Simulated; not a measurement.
# CH₄BFTe: inputs that go wrong

3 inputs were typed for CH₄BFTe. Each is run as it stands; the log then has to tell whether the result can be used.

Method: the settings change from run to run; program: unnamed code, Gaussian basis.

## Step 1: The molecule

The structure was relaxed beforehand with PBE0-D4 in a triple-zeta def2 set. Te takes a core potential in def2 sets; no spin-orbit term is included.

SMILES `C[Te]BF`, 8 atoms, charge 0, spin multiplicity 1.

Atoms are counted from 1 here; the program's logs count them from 0.

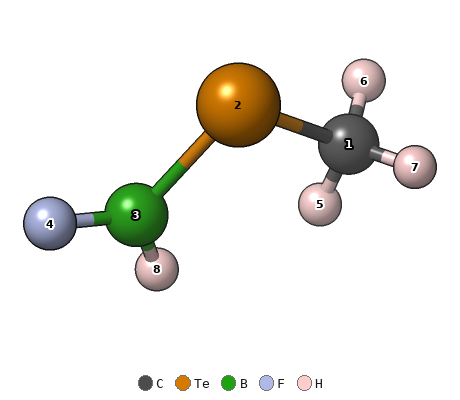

The structure; carbon dark grey, tellurium orange, boron green, fluorine light blue, hydrogen pink; atoms are numbered from 1 in the order of the file.

## Step 2: Try 1

in.yaml

```yaml
crystal:
  periodic: [false, false, false]
  atoms:
    - {symbol: C, position_ang: [-1.314046, 2.087356, -1.149668]}
    - {symbol: Te, position_ang: [1.261360, 1.354446, 2.241856]}
    - {symbol: B, position_ang: [1.391173, -2.812898, 1.412132]}
    - {symbol: F, position_ang: [2.855089, -3.926516, 2.466039]}
    - {symbol: H, position_ang: [-1.606997, 0.032741, -1.887148]}
    - {symbol: H, position_ang: [-3.016048, 2.775830, -0.479622]}
    - {symbol: H, position_ang: [-0.187980, 3.030638, -2.588630]}
    - {symbol: H, position_ang: [0.458195, -3.431232, -0.332649]}
basis:
  gaussian: {orbitals: x2c-TZVPPall}
hamiltonian: {xc: {name: r2SCAN}}
```

The run is started by

```sh
$ dft run in.yaml --threads 2 --pin off --events-out ev --progress --plain --max-ram 4352MiB
```

Log:

```text
Functional definition: r2SCAN
  name "r2SCAN"
  cite "Furness, Kaplan, Ning, Perdew & Sun, J. Phys. Chem. Lett. 11, 8208 (2020) doi:10.1021/acs.jpclett.0c02405"
  cite "Furness, Kaplan, Ning, Perdew & Sun, J. Phys. Chem. Lett. 11, 9248 (2020) doi:10.1021/acs.jpclett.0c03077"
  parent r2scan
  parameter k0 = 0.174
  parameter k1 = 0.065
  parameter a1 = 4.9479
  exchange = r2scan_x(k0 = k0, k1 = k1, a1 = a1)
  correlation = r2scan_c
1243 factors; their error is unknown
mean field evaluation 1: about -189324.3615 eV, gradient 6.6e1 eV
mean field evaluation 2: about -188603.3999 eV, gradient 3.0e2 eV
mean field evaluation 4: about -188862.6097 eV, gradient 2.0e2 eV
mean field evaluation 8: about -189346.5388 eV, gradient 1.2e0 eV
mean field evaluation 16: about -189346.6488 eV, gradient 4.0e-4 eV
mean field evaluation 32: about -189343.5403 eV, gradient 1.7e1 eV
mean field evaluation 64: about -189346.0317 eV, gradient 7.6e0 eV
mean field evaluation 96: about -189345.7741 eV, gradient 4.7e0 eV
mean field evaluation 128: about -189345.2039 eV, gradient 1.1e1 eV
mean field -189346.64882324 eV, -6958.3610004859 hartree, gradient 4.9e-6 eV, S^2 0.000000; 10 other end points of the search recorded, 0 dependent functions left out
reference -189346.64883972 eV, -6958.3610010915 hartree; 38, 38 occupied and 171, 171 virtual orbitals, 1243 factors
Total energy: -189346.64883972 eV, -6958.3610010915 hartree
Relativity: scalar
```

Wall time 23 s (2 threads of Arm Neoverse V2, shared host); peak memory 0.25 GiB.

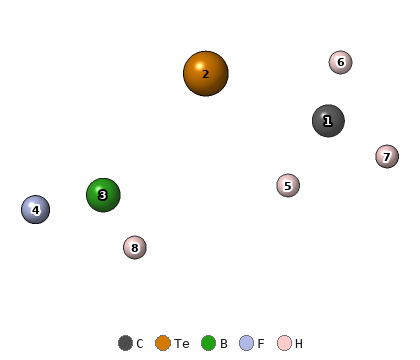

The geometry of this input.

**Diagnosis.** The run converged, but a converged run isn't a right one. The coordinates are in bohr but typed as ångström. The shortest distance is 1.95 Å (C1–H6), against 1.09 Å in the relaxed molecule. Its energy is no property of the relaxed molecule. Fix: take the coordinates from the file in ångström.

## Step 3: Try 2

in.yaml

```yaml
crystal:
  periodic: [false, false, false]
  atoms:
    - {symbol: C, position_ang: [-0.644597, 1.095034, -0.588200]}
    - {symbol: Te, position_ang: [0.713072, 0.748588, 1.032948]}
    - {symbol: B, position_ang: [0.828415, -1.358453, 0.720359]}
    - {symbol: F, position_ang: [1.583975, -2.109517, 1.501423]}
    - {symbol: H, position_ang: [-0.869364, 0.134499, -1.047946]}
    - {symbol: H, position_ang: [-1.552883, 1.546388, -0.196754]}
    - {symbol: H, position_ang: [-0.172547, 1.756836, -1.310013]}
    - {symbol: H, position_ang: [0.206129, -1.870376, -0.167618]}
basis:
  gaussian: {orbitals: cc-pVTZ-rifit}
hamiltonian: {xc: {name: revPBE}, dispersion: d3bjatm}
output: {forces: true}
```

Launched as before.

Log:

```text
Functional definition: revPBE
  name "revPBE"
  cite "Zhang & Yang, Phys. Rev. Lett. 80, 890 (1998) doi:10.1103/PhysRevLett.80.890"
  cite "Perdew, Burke & Ernzerhof, Phys. Rev. Lett. 77, 3865 (1996) doi:10.1103/PhysRevLett.77.3865"
  parameter kappa = 1.245
  parameter beta = 0.06672455060314922
  exchange = pbe_x(kappa = kappa, mu = beta*pi^2/3)
  correlation = pbe_c(beta = beta)
Error: <dir> the basis set cc-pVTZ-RIFIT has no functions for Te
```

It took 0.05 s on 2 threads of Arm Neoverse V2, shared host.

Diagnosis: The program refused the input. The basis set is misnamed or doesn't suit the job. Cure: name an orbital basis set that the library holds for every element here.

## Step 4: Try 3

in.yaml

```yaml
crystal:
  periodic: [false, false, false]
  atoms:
    - {symbol: C, position_ang: [-1.218113, 2.069315, -1.111537]}
    - {symbol: Te, position_ang: [1.347511, 1.414627, 1.951990]}
    - {symbol: B, position_ang: [1.565477, -2.567104, 1.361282]}
    - {symbol: F, position_ang: [2.993281, -3.986412, 2.837279]}
    - {symbol: H, position_ang: [-1.642860, 0.254167, -1.980331]}
    - {symbol: H, position_ang: [-2.934524, 2.922252, -0.371812]}
    - {symbol: H, position_ang: [-0.326067, 3.319941, -2.475568]}
    - {symbol: H, position_ang: [0.389528, -3.534499, -0.316752]}
basis:
  gaussian: {orbitals: def2-SVP}
total_charge: -1
magnetization: {spin_polarized: true, initial_magnetization: 1}
hamiltonian: {xc: {name: BLYP}, dispersion: d3bjatm}
output: {forces: true}
```

The command is unchanged.

Log, shortened:

```text
Functional definition: BLYP
  name "BLYP"
  cite "Becke, Phys. Rev. A 38, 3098 (1988) doi:10.1103/PhysRevA.38.3098"
  cite "Lee, Yang & Parr, Phys. Rev. B 37, 785 (1988) doi:10.1103/PhysRevB.37.785"
[...]
1012 factors; their error is unknown
[...]
mean field -11764.39463964 eV, -432.3335288136 hartree, gradient 1.7e-6 eV, S^2 2.001217; 12 other end points of the search recorded, 0 dependent functions left out
[...]
reference -11764.39516779 eV, -432.3335482227 hartree; 25, 24 occupied and 63, 64 virtual orbitals, 1012 factors
Total energy: -11764.64459989 eV, -432.3427146835 hartree
Atom 0 at    -1.218113     2.069315    -1.111537 Å, force    -0.815922     0.157804    -0.978973 eV/Å
Atom 1 at     1.347511     1.414627     1.951990 Å, force    -0.220487    -0.324275    -0.345977 eV/Å
Atom 2 at     1.565477    -2.567104     1.361282 Å, force     0.611962    -1.386508     0.464263 eV/Å
Atom 3 at     2.993281    -3.986412     2.837279 Å, force    -1.334377     1.265755    -1.392536 eV/Å
Atom 4 at    -1.642860     0.254167    -1.980331 Å, force     0.360493     2.031681     0.829822 eV/Å
Atom 5 at    -2.934524     2.922252    -0.371812 Å, force     1.769309    -0.898595    -0.933647 eV/Å
Atom 6 at    -0.326067     3.319941    -2.475568 Å, force    -1.080848    -1.333137     1.365007 eV/Å
Atom 7 at     0.389528    -3.534499    -0.316752 Å, force     0.709870     0.487274     0.992041 eV/Å
Dipole moment:     0.584105     0.918793     0.928933 e Å
```

It took 19 s on 2 threads of Arm Neoverse V2, shared host.

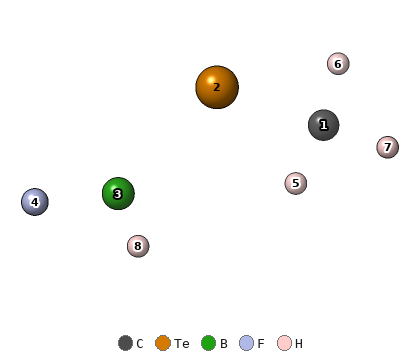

The geometry of this input.

What is wrong: It ended without an error, which proves nothing about the input. The coordinates are in bohr but typed as ångström. The shortest distance is 2.05 Å (C1–H7), against 1.09 Å in the relaxed molecule. It also asks for charge -1 and multiplicity 2, another species or state than the molecule above. Its energy is no property of the relaxed molecule. To mend it, take the coordinates from the file in ångström, and set charge and spin to those of the species named.

## Step 5: Summary

| try | level | ended | cause | time |
| --- | --- | --- | --- | --- |
| 1 | r2SCAN/x2c-TZVPPall | converged | the coordinates are in bohr but typed as ångström | 23 s |
| 2 | revPBE/cc-pVTZ-rifit | refused | the basis set is misnamed or doesn't suit the job | 0.05 s |
| 3 | BLYP/def2-SVP | converged | the coordinates are in bohr but typed as ångström | 19 s |

In words: 2 converged, 1 refused. A refusal costs next to no computing time. The dangerous case is the input that converges on a wrong geometry, charge, spin, basis or grid: often only a look at the input shows it.
